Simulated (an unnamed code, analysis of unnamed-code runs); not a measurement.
# Charge state +1 of V_S (site 2) in SrAl2S4 (Cccm), part 2 of 2

One charge state (+1) of a vacancy in SrAl2S4 (Cccm), run in a cell of 56 host atoms with 1 S taken out.

unnamed code; plane-wave PAW DFT, LDA; relaxation and single points of a defect supercell at fixed charge in a uniform background.

So far: Set-up; Relaxing the atoms, LDA.

## Step 3: Single point on the relaxed structure

Level of this step: plane-wave PAW DFT, LDA; single point of a charged defect supercell on the structure relaxed with LDA (unnamed code).

This run also reports how far each state near the gap is spread, and the spin density at the nuclei.

qp1_M1.point/input.yaml reads:

```yaml
crystal:
  checkpoint: "../qp1_M1.relax_smeared.run"
  host: checkpoint
total_charge: 1
basis:
  ecutwfc: 420
  xc_grid: 2
hamiltonian:
  xc: lda
kpoints:
  mp_grid: { grid: [1, 1, 1] }
magnetization:
  spin_polarized: true
  initial_magnetization: 1
  spin_locking: { lock_magnetization: hard }
scf:
  occupations: { method: fermi_dirac, width: 0.01 }
  max_iter: 80
output:
  forces: true
  eigenvalues: true
  charged_corrections:
    epsilon: [5.15, 4.65, 4.64]
    static_epsilon: [9.32, 8.46, 7.92]
    defect_position: [0.416698, 0.416698, 0.833302]
  eigenstates: { localisation: true }
  populations: true
  efg: {}
  band_densities: [{ bands: [v1, v1] }, { bands: [c1, c1] }]
  write_density: true
  write_potential: true
  volumetric_format: npy
checkpoint:
  write: "../qp1_M1.point.run"
  compress: false
  write_wavefunctions: false
  write_every: 100000
```

Command:

```console
$ dft run input.yaml --threads 4 --pin off --max-ram 7536MiB --backend cpu --events-out ev --progress --plain --runs-dir out
```

Numbers of over 12 decimals in the logs are rounded to 6 here.

What it wrote:

```text
[...]
crystal.checkpoint: the structure is that of <dir>, a `relax` run, at its step 6: its result, under lda at a charge of 1 e; 55 atoms read, 0 with a starting moment; no density is read with it (checkpoint.read); crystal.structure_sha256 for this input is
Sr: output.efg is read without spin–orbit coupling, which moves field gradients at and beside such atoms by some per cent and up to a factor of two; PAW files take it under magnetization.noncollinear and magnetization.spin_orbit
[...]
Crystal: 55 atoms, lattice volume = 1231.719 Å³
Basis set: ecut = 420 eV, 24079 PW (Γ), exchange–correlation on 200×160×160 points (8 copies of the dense FFT grid, shifted against one another)
Bands: 212, of which v1, the nominal top of the filled ones, is band 157 counted from 1 (156 counted from 0)
Symmetry: 1 space group operations
[...]
k-points: 1
[...]
Starting moments: Σ|m| = 1 μB on 55 of 55 sites
[...]
SCF iter   1: F=—  HF=-62816.273608 eV  |F-HF|=—  |Δ(HF+E_count)|=         —  Δρ=1.99e-2 (↑1.93e-2 ↓1.99e-2)  dr2=3.42e1  dr2_m=4.31e-2  M=1.000 μB ∫|m|=1.012 μB  β_m=0.30  ethr=3.10e-3  ⟨swp⟩=9.0  Hψ=2502  notcnv=0  defer=2
[...]
SCF iter  10: F=-62802.056674 eV  HF=-62802.056674 eV  |F-HF|=5.57e-9  |Δ(HF+E_count)|=   1.11e-8  Δρ=4.03e-7 (↑4.03e-7 ↓3.90e-7)  dr2=1.51e-8  dr2_m=3.13e-11  M=1.000 μB ∫|m|=1.032 μB  ethr=3.19e-11  ⟨swp⟩=20.5  Hψ=4352  notcnv=0
SCF 1 converged in 10 iterations: F = -62802.056674 eV  dr2 = 1.51e-8
[...]
SCF converged after 10 iterations
Stability checked in part: among states of this total moment the steps that led to this state did not find it unstable. No probe was made; neither looks for a lower state of another moment (fixed_total_moment; see scf.lower_state_search)
Magnetization: 1.0000 μB (157.0000 up, 156.0000 down)
Absolute magnetization: 1.0344 μB (∫|ρ↑−ρ↓|, with the PAW one-centre terms)
[...]
Per-site moments (μB) at R_I (Å): [(0.000981834, 1.241448), (0.000593241, 1.235381), (0.00098529, 1.241256), [... 52 left out ...]
Free energy (F): -62802.056674 eV
[...]
Internal energy: -62802.056674 eV  (E = F + TS)
E sigma→0 (E₀):  -62802.056674 eV
Fermi energy:    5.648790 (↑ 6.538047, ↓ 5.262010) eV
[...]
--- Forces (eV/Å), atoms counted from 1 ---
  atom   1  Sr    -0.00161321    -0.00211487    -0.00135354
  atom   2  Sr    -0.00086176     0.00012594     0.00199375
  [... 3 atoms left out ...]
  atom   6  Sr    -0.00254848     0.00383522    -0.00457898
  [... 1 atom left out ...]
  atom   8  Sr     0.00277165    -0.00483936    -0.00571617
  [... 3 atoms left out ...]
  atom  12  Al    -0.00096468    -0.00688946     0.00516526
  [... 1 atom left out ...]
  atom  14  Al     0.00193279     0.00673534    -0.00099882
  [... 3 atoms left out ...]
  atom  18  Al     0.00125245     0.00050158     0.00427615
  [... 9 atoms left out ...]
  atom  28  S      0.00594226    -0.00118239     0.00282356
  [... 1 atom left out ...]
  atom  30  S     -0.00461435     0.00057652     0.00222557
  [... 17 atoms left out ...]
  atom  48  S      0.00096446     0.00082335    -0.00245084
  atom  49  S      0.00133019     0.00052072     0.00053919
  [... 2 atoms left out ...]
  atom  52  S     -0.00153270    -0.00018310    -0.00137289
  [... 3 atoms left out ...]
  max |Σ_I F_I| component: 4.13e-6 eV/Å
--- PAW observables at the nuclei: V_zz in 10²¹ V/m², potentials from the cell's mean, atoms counted from 1 ---
  [... 10 lines on atoms farther from the defect left out ...]
  atom   6  Sr V_zz =    +5.209393   η = 0.6187   by run symmetry: allowed
            electrostatic potential = -5506.837385 V   contact ρ = 399264.434486 e/Å³   contact ρ_s (e/Å³): all electrons +0.040894, valence +0.040877
  [... 2 lines on atoms farther from the defect left out ...]
  atom   8  Sr V_zz =    +5.212339   η = 0.6237   by run symmetry: allowed
[...]
atom  12  Al V_zz =    +3.844612   η = 0.5343   by run symmetry: allowed
[...]
atom  14  Al V_zz =    +3.879636   η = 0.5343   by run symmetry: allowed
[...]
atom  18  Al V_zz =    -1.311711   η = 0.3260   by run symmetry: allowed
[...]
atom  28  S  V_zz =    +5.502296   η = 0.9293   by run symmetry: allowed
[...]
atom  30  S  V_zz =    +5.498882   η = 0.9281   by run symmetry: allowed
[...]
atom  48  S  V_zz =    -7.481311   η = 0.4431   by run symmetry: allowed
[...]
atom  49  S  V_zz =    -5.387994   η = 0.5119   by run symmetry: allowed
[...]
atom  52  S  V_zz =    -5.392991   η = 0.5061   by run symmetry: allowed
[...]
F Makov-Payne    = n/a  (the rows are of the electrons' constant alone; dft place-levels tells what screens the charge)
[...]
--- Band table (eV) ---
[...]
--- Löwdin populations: 55 sites ---
  site symbol       q [e]    m [muB]
     0     Sr      8.3139     0.0023
     1     Sr      8.3110     0.0044
  [... 3 atoms left out ...]
     5     Sr      8.3094     0.0077
  [... 1 atom left out ...]
     7     Sr      8.3094     0.0077
  [... 3 atoms left out ...]
    11     Al      2.5621     0.3111
  [... 1 atom left out ...]
    13     Al      2.5607     0.3082
  [... 3 atoms left out ...]
    17     Al      2.4535     0.0004
  [... 9 atoms left out ...]
    27      S      6.5216     0.0267
  [... 1 atom left out ...]
    29      S      6.5213     0.0265
  [... 17 atoms left out ...]
    47      S      6.4650     0.1624
    48      S      6.5674     0.0026
  [... 2 atoms left out ...]
    51      S      6.5673     0.0026
  [... 3 atoms left out ...]
  spilling = 0.012707 (of n_electrons = 313.000000)
--- Band densities, each state counted as filled ---
  window                                       electrons  max residual (eV)  cut levels
  bands: [v1, v1]                    1.000000 + 1.000000             2.9e-4           0
  bands: [c1, c1]                    1.000000 + 1.000000             4.9e-4           0
```

Wall time 16 s (4 threads of Intel Xeon 6975P-C (Granite Rapids), shared host); peak memory 1.8 GiB.

From eigenstates.tsv, first k-point; energies on the run's zero. The participation number counts the atoms that a state is spread over, of 55; bands count from 0.

| spin | band | energy (eV) | occupation | participation | largest share on | share |
| --- | --- | --- | --- | --- | --- | --- |
| down | 150 | 4.237 | 1.00 | 36.4 | S41 | 0.04 |
| down | 151 | 4.241 | 1.00 | 16.3 | S54 | 0.11 |
| down | 152 | 4.330 | 1.00 | 29.2 | S47 | 0.08 |
| down | 153 | 4.392 | 1.00 | 17.9 | S53 | 0.11 |
| down | 154 | 4.495 | 1.00 | 19.2 | S53 | 0.07 |
| down | 155 | 4.553 | 1.00 | 19.1 | S36 | 0.07 |
| down | 156 | 5.971 | 0.00 | 6.3 | Al12 | 0.26 |
| down | 157 | 8.113 | 0.00 | 9.1 | Al14 | 0.22 |
| down | 158 | 8.185 | 0.00 | 39.5 | Sr6 | 0.05 |
| down | 159 | 8.430 | 0.00 | 47.4 | Sr6 | 0.04 |
| down | 160 | 8.452 | 0.00 | 49.0 | Al9 | 0.03 |
| up | 151 | 4.232 | 1.00 | 36.0 | S44 | 0.04 |
| up | 152 | 4.325 | 1.00 | 28.6 | S47 | 0.08 |
| up | 153 | 4.384 | 1.00 | 18.0 | S53 | 0.11 |
| up | 154 | 4.493 | 1.00 | 19.2 | S53 | 0.07 |
| up | 155 | 4.552 | 1.00 | 19.1 | S36 | 0.07 |
| up | 156 | 5.327 | 1.00 | 6.3 | Al12 | 0.25 |
| up | 157 | 7.750 | 0.00 | 7.0 | Al14 | 0.25 |
| up | 158 | 8.175 | 0.00 | 39.7 | Sr6 | 0.05 |
| up | 159 | 8.417 | 0.00 | 47.3 | Sr6 | 0.04 |
| up | 160 | 8.418 | 0.00 | 46.9 | Sr8 | 0.04 |
| up | 161 | 8.542 | 0.00 | 30.9 | Al14 | 0.07 |

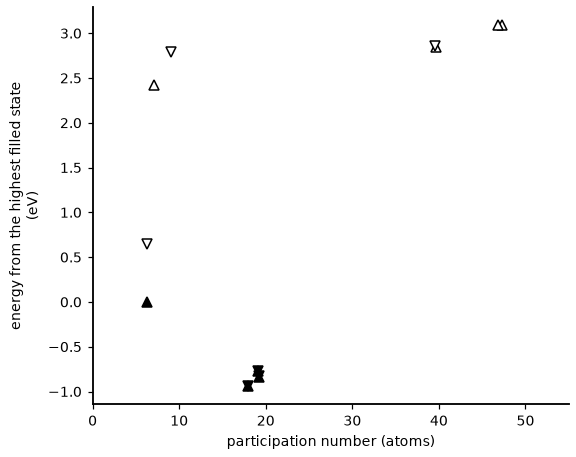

States next to the filling edge at the first k-point: energy against spread. Filled marks are occupied, open marks empty; triangles up and down are the spins.

Under LDA at the zone centre alone, the highest filled state is spin up, spread over 6 of 55 atoms, and the lowest empty one, 0.64 eV above it, is spin down, spread over 6 of 55 atoms.

Valence electrons by atom (Löwdin), nearest atoms first, with the excess over far atoms of the same element, which can also hold differences between inequivalent host sites (the log counts sites from 0):

| atom | distance from the centre (Å) | electrons | excess |
| --- | --- | --- | --- |
| Al12 | 2.35 | 2.562 | 0.102 |
| Al14 | 2.37 | 2.561 | 0.101 |
| Sr8 | 3.18 | 8.309 | -0.004 |
| Sr6 | 3.20 | 8.309 | -0.004 |
| S52 | 3.36 | 6.567 | 0.012 |
| S49 | 3.38 | 6.567 | 0.012 |
| S48 | 3.52 | 6.465 | -0.090 |
| S28 | 3.65 | 6.522 | -0.034 |

The largest moments in the atoms' spheres: S48 0.10, Al12 0.05, Al14 0.05, S28 0.02, S30 0.02, S31 0.01 μB.

Isotropic hyperfine couplings from the contact spin densities (Fermi contact term with core polarisation, no dipolar part), the largest:

| atom | isotope | distance from the centre (Å) | contact spin density (e/Å³) | A (MHz) |
| --- | --- | --- | --- | --- |
| Al12 | 27Al | 2.35 | 1.07 | 184.7 |
| Al14 | 27Al | 2.37 | 1.05 | 181.0 |
| S48 | 33S | 3.52 | 0.178 | 9.0 |
| S45 | 33S | 6.77 | 0.166 | 8.4 |
| S27 | 33S | 6.91 | 0.136 | 6.9 |
| S29 | 33S | 6.92 | 0.136 | 6.9 |
| Al16 | 27Al | 5.66 | 0.0395 | 6.8 |
| Al10 | 27Al | 5.68 | 0.0393 | 6.8 |
| S31 | 33S | 3.85 | 0.105 | 5.3 |
| S25 | 33S | 3.85 | 0.104 | 5.3 |

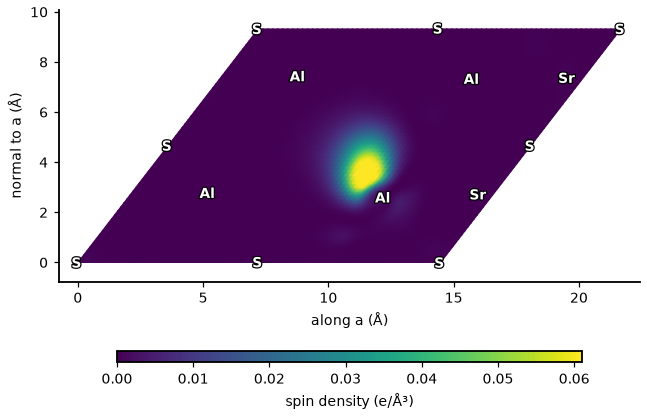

Spin density in the ac plane at fractional y = 0.417, through the centre, with atoms of Sr and Al and S within 0.45 Å of it.

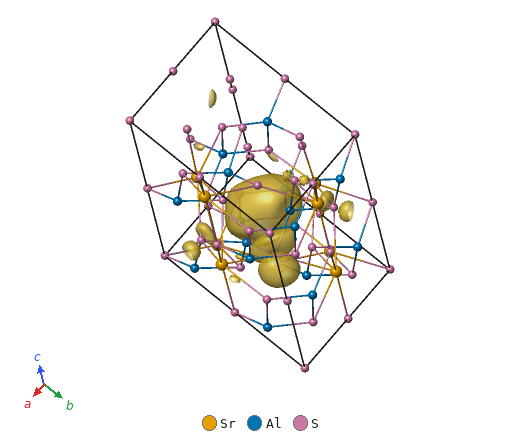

Surface of spin density = 0.0066 e/Å³, which holds about 70 % of the integral of its size. Bonds to atoms that aren't drawn are left out.

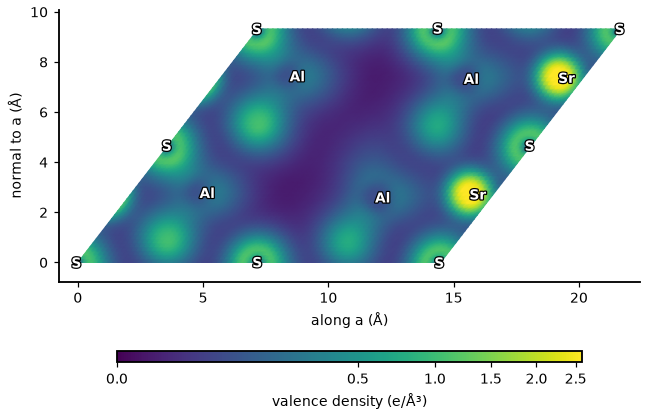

Valence density in the ac plane at fractional y = 0.417, through the centre, with atoms of Sr and Al and S within 0.45 Å of it. It is the smooth field of the valence electrons, not physical close to the nuclei. The colour scale is stretched toward low values.

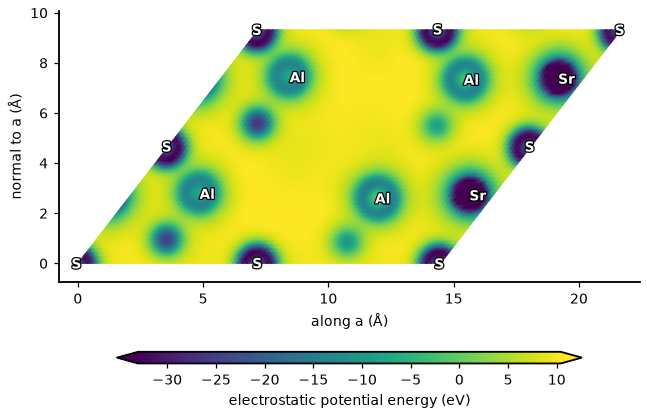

Electrostatic potential energy in the ac plane at fractional y = 0.417, through the centre, with atoms of Sr and Al and S within 0.45 Å of it. With pseudopotentials it is smooth inside the atoms' cores, unlike the true potential.

From the caveats of place-levels on the LDA run of this state at the zone centre alone, each cut to its opening words:

- charge +1 (1 μB): its only k-point is the zone centre, where a defect's energies can be off by tenths of an eV or more
- charge +1 (1 μB): its displacements don't fall off away from the defect: farther atoms stand 0.028 Å off the host's places

## Step 4: Results

| Item | Value |
| --- | --- |
| charge | +1 |
| total moment | 1.00 μB, locked in the input |
| energy gained in the first finished relaxation of this state as set up | 1.68 eV, from the randomly displaced start |
| largest displacement from the ideal sites | 0.14 Å |
| atoms nearest to the centre | Al 2.35, Al 2.37, Sr 3.18, Sr 3.20, S 3.36, S 3.38 Å |
| correction by place-levels, image charge and alignment (LDA) | 0.05 eV |
| highest filled state at the first k-point | spin up, spread over 6 of 55 atoms |
| lowest empty state at the first k-point | 0.64 eV above it, spin down, spread over 6 of 55 atoms |
| largest contact hyperfine coupling | 185 MHz (27Al, Al12) |

In words: At charge +1 the cell relaxes by 1.68 eV from its start (a figure that depends in part on that start) in its first finished relaxation; after the last one (LDA) atoms stand up to 0.14 Å from the ideal sites; at the first k-point the highest filled state is spread over 6 of 55 atoms and the lowest empty one lies 0.64 eV above it. place-levels (LDA) holds charge +1 at 1 μB, and puts (+1/0) at 0.86 eV above the valence top, with a gap of 3.60 eV. The energy fell by 1.677 eV from the randomly displaced start; against the sites as typed, Al14 ends farthest off, by 0.14 Å, once the mean shift is taken out. Against a neutral run at the same places, place-levels reads the difference in charge as narrow (1.31 Å where it is widest against the cell, wide from 1.58 Å); the carrier so read can be that of either run. Limits: sampling at the zone centre alone can move energies of charged and open-shell states by tenths of an eV or more in cells of this size; LDA makes the gap too small and tends to spread out bound carriers.

[Logs are printed without paths, hosts, clocks, repeated set-up lines and the standing remarks that a program may print on its own settings, such as how far it seeks lower states.]

[Hosts, paths, dates, database ids (printed as entryN), source tags and the programs' standing remarks are cut or masked in the printed files.]

[A defect's name tells the site on which it was built; relaxed atoms can leave that site.]

[For some hosts the program warned that the k-mesh of the response run may be too coarse for force constants and the static dielectric constant; such warnings are not shown here.]
